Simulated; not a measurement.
# Cost against accuracy in the optics of MgVBr2O (model structure), part 2 of 2

How far do the settings move the optical read-outs of MgVBr2O (model structure)? The cell was made here by substitution or stacking, whether or not such a phase is known.

DFT, PBE+U, plane-wave PAW, default files, scalar-relativistic, independent-particle optical response without local fields.

So far. Step 4 (Coarser mesh, 4×4×1): The static polarisability stays at 1.43 Å, the least direct gap hardly moves (2.517 to 2.515 eV), the onset stays at 4.24 eV and the strongest peak stays at 10.3 eV, in 33 % of the base run's time. Step 5 (Line width, 0.03 eV): The static polarisability stays at 1.43 Å, the least direct gap stays at 2.52 eV, the onset stays at 4.24 eV and the strongest peak stays at 10.3 eV, at about the same cost.

### Step 6. A changed input

In this try the input is made faulty on purpose, to show what that does.

input.yaml reads:

```yaml
crystal:
  lattice:
    - [4.3441339616, 0.0, 0.0]
    - [0.0, 3.970536091, 0.0]
    - [0.0, 0.0, 30.7548450895]
  atoms:
    - { symbol: Br, position: [0.4994665242, 0.5, 0.3721179732] }
    - { symbol: Br, position: [0.499478603, 0.5, 0.2535816185] }
    - { symbol: V, position: [0.4994716868, 0.0, 0.3128529236], spin: 2.0 }
    - { symbol: Mg, position: [-0.0005288824, 0.5, 0.3128417094] }
    - { symbol: O, position: [0.52248607, 0.5, 0.37211797] }
  periodic: [true, true, false]
magnetization:
  spin_polarized: true
kpoints:
  mp_grid: { grid: [6, 7, 1] }
scf:
  occupations: { method: gaussian, width: 0.02 }
  max_iter: 60
hamiltonian:
  xc: pbe
  pseudopotentials: { kind: paw }
  hubbard: [{ species: V, l: d, u_eff: 3.25 }]
output:
  optics:
    e_range: [0, 12]
    de: 0.05
    sigma: 0.1
    nscf_kmesh: { grid: [10, 10, 1] }
    bands: { spectra_wanted_up_to: 12 }
```

Started as:

```
> dft run input.yaml --threads 4 --pin off --max-ram 8192MiB --backend cpu --events-out ev --progress --plain --runs-dir out
```

Numbers of over 12 decimals in the logs are rounded to 6 here.

Output:

```text
Br: projections on atomic orbitals take those of the free atom [Ar 3d10] 4s2 4p5, of charge +0.00 (hamiltonian.pseudopotentials.projection_atoms); the dataset's partial waves leave at most 2.8e-6 of an orbital's norm unspanned inside its sphere
V: projections on atomic orbitals take those of the free atom [Ne] 3s2 3p6 3d3 4s2, of charge +0.00 (hamiltonian.pseudopotentials.projection_atoms); the dataset's partial waves leave at most 5.8e-7 of an orbital's norm unspanned inside its sphere
Mg: projections on atomic orbitals take those of the free atom [He] 2s2 2p6 3s2, of charge +0.00 (hamiltonian.pseudopotentials.projection_atoms); the dataset's partial waves leave at most 2.0e-8 of an orbital's norm unspanned inside its sphere
O: projections on atomic orbitals take those of the free atom [He] 2s2 2p4, of charge +0.00 (hamiltonian.pseudopotentials.projection_atoms); the dataset's partial waves leave at most 1.9e-8 of an orbital's norm unspanned inside its sphere
Engine: dft, aarch64-unknown-linux-gnu
Pseudopotentials: kind: paw
Pseudopotential: Br, paw, valence charge 7, recommended cutoff 420 eV (normal), Br.paw
Pseudopotential: V, paw, valence charge 13, recommended cutoff 420 eV (normal), V.paw
Pseudopotential: Mg, paw, valence charge 10, recommended cutoff 420 eV (normal), Mg.paw
Pseudopotential: O, paw, valence charge 6, recommended cutoff 420 eV (normal), O.paw
Functional definition: PBE
  parameter kappa = 0.804
  parameter beta = 0.066725
  exchange = pbe_x(kappa = kappa, mu = beta*pi^2/3)
  correlation = pbe_c(beta = beta)
Crystal: 5 atoms, lattice volume = 530.476 Å³
Basis set: ecut = 420 eV, 10381 PW (Γ)
Bands: 28, of which v1, the nominal top of the filled ones, is band 22 counted from 1 (21 counted from 0)
Symmetry: 2 space group operations
Space group: Pm (ITA 6), of the structure as read, at distance tolerance 8.1e-5 Å
Magnetic group: BNS 6.18 (UNI 25), of the structure as read, at distance tolerance 8.1e-5 Å
k-points: 16 of 42 (time reversal used)
Non-local potential: Br, projectors of the file, l = 0: 2, l = 1: 2, l = 2: 2
Non-local potential: V, projectors of the file, l = 0: 3, l = 1: 2, l = 2: 3, l = 3: 1
Non-local potential: Mg, projectors of the file, l = 0: 3, l = 1: 2, l = 2: 1
Non-local potential: O, projectors of the file, l = 0: 2, l = 1: 2, l = 2: 1
PAW form: soft (Blöchl's): semilocal exchange-correlation on the pseudo side does not see the compensation charge
PAW one-centre angular grid: Br, 110 points (default); XC on 64 Gauss nodes
PAW one-centre angular grid: V, 590 points (default); XC on 64 Gauss nodes
PAW one-centre angular grid: Mg, 110 points (default); XC on 64 Gauss nodes
PAW one-centre angular grid: O, 110 points (default); XC on 64 Gauss nodes
[...]
SCF iter  26: F=-5837.249141 eV  HF=-5837.249141 eV  |F-HF|=5.73e-11  |Δ(HF+E_count)|=  3.09e-11  Δρ=3.20e-8 (↑3.20e-8 ↓1.83e-8)  dr2=9.41e-12  dr2_m=2.00e-12  M=3.667 μB ∫|m|=4.087 μB  ethr=1.00e-12  ⟨swp⟩=19.9  Hψ=5630  notcnv=0
SCF 1 converged in 26 iterations: F = -5837.249141 eV  dr2 = 9.41e-12
[...]
NSCF: frozen V_eff on 36 k-points
WARN: the run was ended behind the SCF: a stop after 17 completed k-points of the optical sum inside the mesh's cells. The result of record stands; what else was asked for is given out only as far as it was finished by then, or is formed of that. The run will not end as completed
SCF converged after 26 iterations
Magnetization: 3.6667 μB (23.3333 up, 19.6667 down)
Absolute magnetization: 4.0881 μB (∫|ρ↑−ρ↓|, with the PAW one-centre terms)
Spin contamination: 0.2409 ħ² per cell (⟨S²⟩ above its minimum at these occupations)
Per-site moments (μB) at R_I (Å): [(-1.0139557153501675e-5, 0.041250), (0.0029798, 1.111776), (2.833077, 1.111722), (0.037644, 1.138454), (-1.5697595780214072e-5, 0.041250)]
Free energy (F): -5837.249141 eV
Harris-Foulkes:  -5837.249141 eV  (|F-HF|=5.73e-11)
Internal energy: -5837.248633 eV  (E = F + TS)
E sigma→0 (E₀):  -5837.248887 eV
Entropy (-TS):   -0.000508 eV (-0.102 meV/atom)
Fermi energy:    -3.926048 eV
--- Per-component energies (eV) ---
  E_band       = -1361.251367
  E_kinetic    = 936.373692
  E_local      = -64955.705086  (includes V_loc(G=0)·N_el)
  E_nonlocal   = 389.879529
  E_hartree    = 31546.738856
  E_xc         = -768.283490
  E_vxc        = -494.365469  (∫ρ·V_xc dr)
  E_hubbard    = 1.479123  (on-site DFT+U / exact-exchange correction)
  E_vhub       = -3.709635  (the Hubbard potential's part of the band-sum identity)
  E_paw        = -6100.686016  (= ΣΔE_a)
  E_vpaw       = -327.210704  (= ΣTr[D̂ρ^β])
  E_aug_tail   = 0.008719  (compensation charges beyond the density's cutoff)
  E_ewald      = 33112.946040
  E_smearing   = -0.000508  (= −TS)
  E_closure    = -0.000000  (closes the sum)
  Σ components = -5837.249141   (vs F -5837.249141, Δ=0.00e0)
--- Band table (eV; the first three rows and the last of 32) ---
  k-point 0 ↑: bands = [... 18 lower, -6.5332, -5.8893, -5.7867, -5.6525, -4.6559, -4.4626, -3.2698, -2.5357, ... 2 higher]
  k-point 1 ↑: bands = [... 18 lower, -6.6234, -6.2139, -5.6483, -5.4870, -4.4593, -4.3734, -3.2170, -2.7569, ... 2 higher]
  k-point 2 ↑: bands = [... 18 lower, -6.6511, -6.2465, -5.6213, -5.4979, -4.3583, -4.1142, -3.3581, -2.3683, ... 2 higher]
  k-point 15 ↓: bands = [... 18 lower, -6.1374, -4.6302, -3.3730, -2.8203, -2.4354, -1.8679, -0.6870, -0.1506, ... 2 higher]
  the weakly bound empty levels are not read free of the cell's end (hubbard_term)
Occupation matrices written to <dir>
Error: SIGTERM received: cancelled by the caller after 17 completed k-points of the optical sum inside the mesh's cells, in an analysis behind the self-consistent cycle: that cycle's result was reported, and what else the deck asks for behind it is given out only as far as it was finished by then, or is formed of that: a new run makes the rest, from the state that this one saved, where it saved one
```

Run time: 5.1 min. Hardware: 4 threads of Arm Neoverse V2, shared host; peak memory 3.1 GiB.

The run was cut off at the time limit after its SCF cycle had converged; no result of it is taken.

The program's message: “Error: SIGTERM received: cancelled by the caller after 17 completed k-points of the optical sum inside the mesh's cells, in an analysis behind the self-consistent cycle: that cycle's result was report …”

The fault put into the input: atoms that overlap (crystal.atoms[4].position = [0.52248607, 0.5, 0.37211797]).

The base run's input doesn't have this fault.

### Step 7. Sum at the mesh points, 9×9×1

How good is the plain sum over mesh points?

input.yaml, as its differences from that of step 6:

```diff
@@ -10,3 +10,3 @@
     - { symbol: Mg, position: [-0.0005288824, 0.5, 0.3128417094] }
-    - { symbol: O, position: [0.52248607, 0.5, 0.37211797] }
+    - { symbol: O, position: [-0.0005274416, 0.0, 0.3128444882] }
   periodic: [true, true, false]
@@ -18,3 +18,2 @@
   occupations: { method: gaussian, width: 0.02 }
-  max_iter: 60
 hamiltonian:
@@ -28,3 +27,4 @@
     sigma: 0.1
-    nscf_kmesh: { grid: [10, 10, 1] }
+    nscf_kmesh: { grid: [9, 9, 1] }
+    kdotp_interpolation: "off"
     bands: { spectra_wanted_up_to: 12 }
```

Output:

```text
[...]
Crystal: 5 atoms, lattice volume = 530.476 Å³
Basis set: ecut = 420 eV, 10381 PW (Γ)
Bands: 28, of which v1, the nominal top of the filled ones, is band 22 counted from 1 (21 counted from 0)
[...]
k-points: 16 of 42
[...]
SCF 1 converged in 16 iterations: F = -10973.287477 eV  dr2 = 1.76e-12
[...]
SCF converged after 16 iterations
Magnetization: 3.0000 μB (23.0000 up, 20.0000 down)
[...]
Free energy (F): -10973.287477 eV
[...]
Fermi energy:    -3.788990 eV
[...]
(head of the table of spectra)
# eps_inf(xx yy zz) = 1.583710 1.609841 1.577687
# eps_inf_bands = all
# eps_inf_summed_bands(xx yy zz) = 1.563787 1.590696 1.557266
# eps_inf_completed(xx yy zz) = 1.583710 1.609841 1.577687
# k_sum = mesh_points (output.optics.kdotp_interpolation: off)
# eps_inf_relative_error = 0.0047
# f_sum_n_eff(xx yy zz) = 23.147384 23.262383 22.654530 of n_electrons = 43.000000
# f_sum_n_eff_momentum_only(xx yy zz) = 20.378046 20.526653 19.907116
# n_bands = 87
# n_bands_set_by = photon_energy
# valid_up_to_ev = 17.788858
# evaluated_top_ev = 94.400000
# all_electron_strengths = true
# band_completion = completed
# lanczos_steps = 8
# wanted_up_to_ev = 12.000000
```

Run time: 74 s. Hardware: 4 threads; peak memory 2.6 GiB; 4.8 min of CPU time.

Numbers from this step:

- least direct gap on the mesh: 2.541 eV
- bands summed: 87
- spectra valid up to: 17.79 eV
- electrons in the f-sum: 23.15

The sum runs over mesh points 0.18 Å⁻¹ apart with no interpolation, so peaks are partly noise of the mesh and static values carry its error.

The absorbance of the free sheet, E ∥ x has structure finer than the step of the table below, so its rows give means over 1 eV, whole bins alone (the curve runs from 0 to 12 eV). Peaks (eV: height): base run 6.2: 11.7, 7.9: 15.0, 9.1: 11.6, 10.3: 15.2; sum at the mesh points, 9×9×1 6.2: 12.9, 7.8: 13.1, 8.2: 15.8, 8.6: 11.9, 9.2: 11.6, 10.5: 14.6, 11.4: 11.4.

The runs together, line E ∥ x. The absorbance of the free sheet, E ∥ x by photon energy; means over each step:

```
photon energy (eV)  base run (%)  sum at the mesh points, 9×9×1 (%)
                 2        6.3e-4                             6.1e-4
                 3       0.00788                            0.00786
                 4         0.264                              0.272
                 5          2.59                               2.76
                 6          7.94                               7.80
                 7          7.39                               7.30
                 8          11.6                               11.7
                 9          10.0                               9.98
                10          12.2                               12.0
                11          11.0                               11.2
```

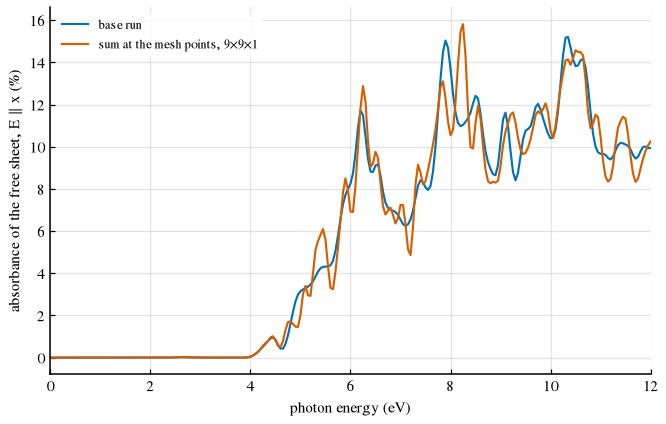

Absorbance of the free sheet, E ∥ x against photon energy.

The static polarisability stays at 1.43 Å and the least direct gap goes from 2.52 to 2.54 eV, in 36 % of the base run's time.

### Step 8. Spin-orbit coupling

Does spin-orbit coupling matter here? It needs spinor wave functions, so it costs several times more.

This step: DFT, PBE+U, plane-wave PAW, default files, with spin-orbit coupling, independent-particle optical response without local fields.

input.yaml reads:

```yaml
crystal:
  lattice:
    - [4.3441339616, 0.0, 0.0]
    - [0.0, 3.970536091, 0.0]
    - [0.0, 0.0, 30.7548450895]
  atoms:
    - { symbol: Br, position: [0.4994665242, 0.5, 0.3721179732] }
    - { symbol: Br, position: [0.499478603, 0.5, 0.2535816185] }
    - { symbol: V, position: [0.4994716868, 0.0, 0.3128529236], spin: 2.0, spin_axis: [0.0, 0.0, 1.0] }
    - { symbol: Mg, position: [-0.0005288824, 0.5, 0.3128417094] }
    - { symbol: O, position: [-0.0005274416, 0.0, 0.3128444882] }
  periodic: [true, true, false]
magnetization:
  noncollinear: true
  spin_orbit: true
kpoints:
  mp_grid: { grid: [6, 7, 1] }
scf:
  occupations: { method: gaussian, width: 0.02 }
hamiltonian:
  xc: pbe
  pseudopotentials: { kind: paw_fr }
  hubbard: [{ species: V, l: d, u_eff: 3.25 }]
output:
  optics:
    e_range: [0, 12]
    de: 0.05
    sigma: 0.1
    nscf_kmesh: { grid: [10, 10, 1] }
    bands: { spectra_wanted_up_to: 12 }
```

Output:

```text
Warning: the atoms were moved onto the symmetric positions of the space group found under crystal.symmetry.tolerance 1.0e-5 (fractional; no operation is sought that the atoms, as they stand in a round, miss by more than twice it, and no atom is moved by as much as it), and the run uses the moved positions. Before a round's move an operation carried an atom to 3.71e-4 Å from where it should land, the largest such dist [...]
Warning: scf.convergence.dr2_threshold = 1e-7 eV is looser than 1e-11 eV, the default for `output.optics` on PAW and all-electron files: empty levels that such a close leaves unsettled move lines of the spectra; set scf.convergence.dr2_threshold to the tightest value that every SCF of the run reaches
Br: projections on atomic orbitals take those of the free atom [Ar 3d10] 4s2 4p5, of charge +0.00 (hamiltonian.pseudopotentials.projection_atoms); the dataset's partial waves leave at most 2.5e-9 of an orbital's norm unspanned inside its sphere
V: projections on atomic orbitals take those of the free atom [Ne] 3s2 3p6 3d3 4s2, of charge +0.00 (hamiltonian.pseudopotentials.projection_atoms); the dataset's partial waves leave at most 4.1e-10 of an orbital's norm unspanned inside its sphere
Mg: projections on atomic orbitals take those of the free atom [He] 2s2 2p6 3s2, of charge +0.00 (hamiltonian.pseudopotentials.projection_atoms); the dataset's partial waves leave at most 1.6e-11 of an orbital's norm unspanned inside its sphere
O: projections on atomic orbitals take those of the free atom [He] 2s2 2p4, of charge +0.00 (hamiltonian.pseudopotentials.projection_atoms); the dataset's partial waves leave at most 1.5e-11 of an orbital's norm unspanned inside its sphere
Engine: dft, aarch64-unknown-linux-gnu
Pseudopotentials: kind: paw_fr
Pseudopotential: Br, paw_fr, valence charge 7, recommended cutoff 420 eV (normal), Br.paw#standard-fr
Pseudopotential: V, paw_fr, valence charge 13, recommended cutoff 420 eV (normal), V.paw#standard-fr
Pseudopotential: Mg, paw_fr, valence charge 10, recommended cutoff 420 eV (normal), Mg.paw#standard-fr
Pseudopotential: O, paw_fr, valence charge 6, recommended cutoff 420 eV (normal), O.paw#standard-fr
Functional definition: PBE
  parameter kappa = 0.804
  parameter beta = 0.066725
  exchange = pbe_x(kappa = kappa, mu = beta*pi^2/3)
  correlation = pbe_c(beta = beta)
Crystal: 5 atoms, lattice volume = 530.476 Å³
Basis set: ecut = 420 eV, 10381 PW (Γ)
Bands: 54, of which v1, the nominal top of the filled ones, is band 43 counted from 1 (42 counted from 0)
Symmetry: 4 space group operations + 4 with time reversal
Magnetic group: BNS 47.252 (UNI 350), of the structure as read, at distance tolerance 8.1e-5 Å
k-points: 16 of 42 (time reversal used)
Projection manifold: j_resolved (fully-relativistic pseudo-atomic orbitals)
Non-local potential: Br, projectors of the file, l = 0: 2, l = 1: 4, l = 2: 4
[...]
SCF iter   4: F=—  HF=-10973.857217 eV  |F-HF|=—  |Δ(HF+E_count)|=   2.13e-1  Δρ=2.63e-3  dr2=3.78e-2  dr2_m=3.31e-4  ethr=6.77e-4  |M|=3.00e0 ∫|m|=3.21e0 μB  |m|>n=4.2e-1 m-floor=4.2e-1 τ_xc=2.7e-3 mc-row=4.2e-1 uncertified=6218  β_m=0.30  ⟨swp⟩=3.6  Hψ=1779  notcnv=0  defer=71
SCF iter   5: F=—  HF=-10973.989899 eV  |F-HF|=—  |Δ(HF+E_count)|=   1.33e-1  Δρ=9.89e-4  dr2=2.67e-3  dr2_m=3.17e-4  ethr=8.78e-5  |M|=3.00e0 ∫|m|=3.20e0 μB  |m|>n=4.0e-1 m-floor=4.0e-1 τ_xc=3.2e-3 mc-row=4.0e-1 uncertified=5106  β_m=0.30  ⟨swp⟩=3.4  Hψ=1660  notcnv=0  defer=71
Mixer restart at iter 5: flushing history
spin-set hold released at iteration 5 (site moments contracting): the magnetisation degrees of freedom join the quasi-Newton model from the next iteration; the mixer history was flushed
SCF iter   6: F=—  HF=-10974.061669 eV  |F-HF|=—  |Δ(HF+E_count)|=   7.18e-2  Δρ=7.62e-4  dr2=1.50e-3  dr2_m=3.12e-4  ethr=6.20e-6  |M|=3.00e0 ∫|m|=3.19e0 μB  |m|>n=4.2e-1 m-floor=4.2e-1 τ_xc=3.6e-3 mc-row=4.2e-1 uncertified=4095  β_m=0.65  ⟨swp⟩=2.7  Hψ=1713  notcnv=0  defer=74
SCF iter   7: F=—  HF=-10974.137983 eV  |F-HF|=—  |Δ(HF+E_count)|=   7.63e-2  Δρ=3.46e-4  dr2=6.27e-4  dr2_m=9.50e-5  ethr=3.48e-6  |M|=3.00e0 ∫|m|=3.15e0 μB  |m|>n=3.1e-1 m-floor=3.1e-1 τ_xc=5.0e-3 mc-row=3.1e-1 uncertified=25  β_m=0.64  ⟨swp⟩=3.9  Hψ=2027  notcnv=0  defer=74
SCF iter   8: F=—  HF=-10974.138049 eV  |F-HF|=—  |Δ(HF+E_count)|=   6.57e-5  Δρ=2.68e-4  dr2=3.06e-4  dr2_m=3.48e-5  ethr=1.46e-6  |M|=3.00e0 ∫|m|=3.15e0 μB  |m|>n=3.1e-1 m-floor=3.1e-1 τ_xc=5.2e-3 mc-row=3.1e-1 uncertified=22  β_m=0.60  ⟨swp⟩=3.6  Hψ=1801  notcnv=0  defer=69
SCF iter   9: F=—  HF=-10974.138047 eV  |F-HF|=—  |Δ(HF+E_count)|=   1.37e-6  Δρ=1.01e-4  dr2=1.99e-5  dr2_m=1.27e-5  ethr=7.11e-7  |M|=3.00e0 ∫|m|=3.15e0 μB  |m|>n=2.9e-1 m-floor=2.9e-1 τ_xc=5.4e-3 mc-row=2.9e-1 uncertified=12  β_m=0.68  ⟨swp⟩=2.4  Hψ=1364  notcnv=0  defer=69
SCF iter  10: F=—  HF=-10974.138169 eV  |F-HF|=—  |Δ(HF+E_count)|=   1.21e-4  Δρ=3.91e-5  dr2=2.89e-6  dr2_m=2.07e-6  ethr=4.64e-8  |M|=3.00e0 ∫|m|=3.15e0 μB  |m|>n=2.6e-1 m-floor=2.6e-1 τ_xc=5.7e-3 mc-row=2.6e-1  β_m=0.73  ⟨swp⟩=2.9  Hψ=1575  notcnv=0  defer=69
SCF iter  11: F=—  HF=-10974.138174 eV  |F-HF|=—  |Δ(HF+E_count)|=   5.23e-6  Δρ=1.52e-5  dr2=1.43e-6  dr2_m=3.84e-7  ethr=6.72e-9  |M|=3.00e0 ∫|m|=3.14e0 μB  |m|>n=2.5e-1 m-floor=2.5e-1 τ_xc=6.0e-3 mc-row=2.5e-1  β_m=0.69  ⟨swp⟩=2.8  Hψ=1611  notcnv=0  defer=69
SCF iter  12: F=—  HF=-10974.138175 eV  |F-HF|=—  |Δ(HF+E_count)|=   6.60e-7  Δρ=7.58e-6  dr2=1.01e-7  dr2_m=9.39e-8  ethr=3.34e-9  |M|=3.00e0 ∫|m|=3.14e0 μB  |m|>n=2.5e-1 m-floor=2.5e-1 τ_xc=6.1e-3 mc-row=2.5e-1  β_m=0.85  ⟨swp⟩=2.8  Hψ=1686  notcnv=0  defer=69
SCF iter  13: F=—  HF=-10974.138175 eV  |F-HF|=—  |Δ(HF+E_count)|=   8.57e-7  Δρ=5.38e-6  dr2=5.94e-8  dr2_m=4.39e-8  ethr=2.33e-10  |M|=3.00e0 ∫|m|=3.14e0 μB  |m|>n=2.5e-1 m-floor=2.5e-1 τ_xc=6.3e-3 mc-row=2.5e-1  β_m=0.92  ⟨swp⟩=24.8  Hψ=5014  notcnv=0
SCF iter  14: F=-10974.138176 eV  HF=-10974.138176 eV  |F-HF|=3.35e-8  |Δ(HF+E_count)|=   6.56e-7  Δρ=2.59e-6  dr2=4.56e-9  dr2_m=1.15e-8  ethr=1.38e-10  |M|=3.00e0 ∫|m|=3.14e0 μB  |m|>n=2.5e-1 m-floor=2.5e-1 τ_xc=6.6e-3 mc-row=2.5e-1  ⟨swp⟩=5.5  Hψ=2735  notcnv=0
SCF 1 converged in 14 iterations: F = -10974.138176 eV  dr2 = 4.56e-9
[...]
NSCF: frozen V_eff on 36 k-points
```

Wall time 25 min (4 threads); peak memory 6.4 GiB.

The run was cut off at the time limit after its SCF cycle had converged; no result of it is taken.

### Step 9. Runs side by side

Missteps, static runs and runs along another axis are left out of this table.

Times are for 4 threads of Arm Neoverse V2, shared host. The runs compared:

```
no.                                              run  least direct gap on the mesh (eV)  static polarisability along x (Å)     time  memory (GiB)
  1                                         spectrum                              2.517                              1.428  3.5 min           3.4
  2                              coarser mesh, 4×4×1                              2.515                              1.429     68 s           1.9
  3                              line width, 0.03 eV                              2.517                              1.429  3.4 min           3.4
  4  sum at the mesh points, 9×9×1 (k not converged)                              2.541                              1.429     74 s           2.6
```

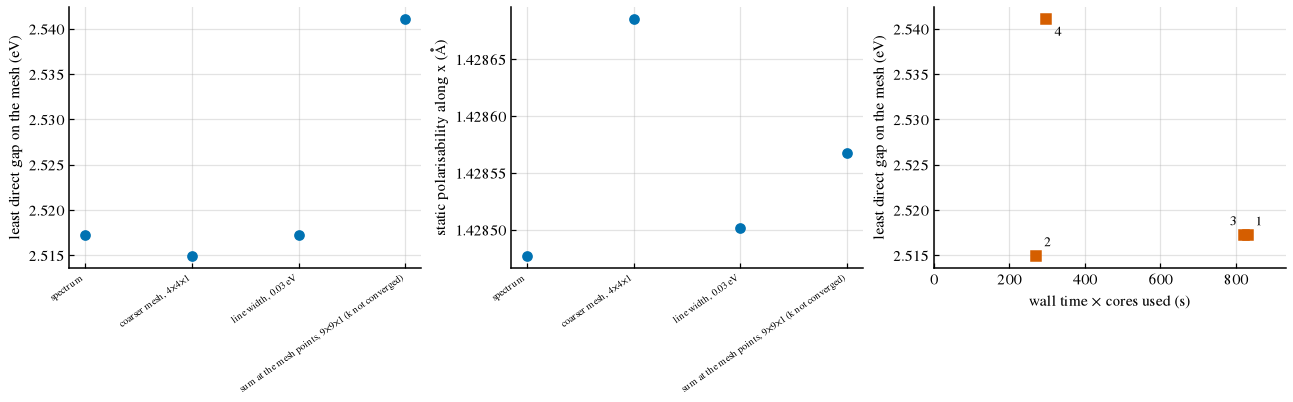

The series as plots; the last panel sets the first result against cost, with the runs numbered as in the table.

### Step 10. Results

| Property | Result |
| --- | --- |
| static polarisability along x | 1.43 Å |
| onset (0.5 % absorbance, or the direct gap if higher) | 4.24 eV |
| strongest absorbance peak | 10.3 eV |
| peak absorbance | 15.3 % |

What this shows: The static polarisability changes by under 1 % in “coarser mesh, 4×4×1”, “sum at the mesh points, 9×9×1” and “line width, 0.03 eV”. The absorbance passes 0.5 % only at 4.24 eV, 1.72 eV above the least direct gap: the lowest transitions are weak or forbidden for this polarisation, or few states take part. Excitons and phonon-assisted transitions are missing, and so are local fields. In the base run ε includes the program's bounded estimate of what the bands above those summed add. The magnetic state comes from one start and need not be the lowest. In the base run the cell is 30.8 Å high, and the in-plane polarisability is (ε − 1) times that height over 4π; a run in another cell uses its own height. Besides steps told in other documents, this task had 2 steps that ran out of time; those not told in a step above aren't shown.

[Logs are printed without paths, hosts, clocks, repeated set-up lines and the standing remarks that a program may print on its own settings, such as how far it seeks lower states.]

[Hosts, paths, dates, database ids (printed as entryN), source tags and the programs' standing remarks are cut or masked in the printed files.]
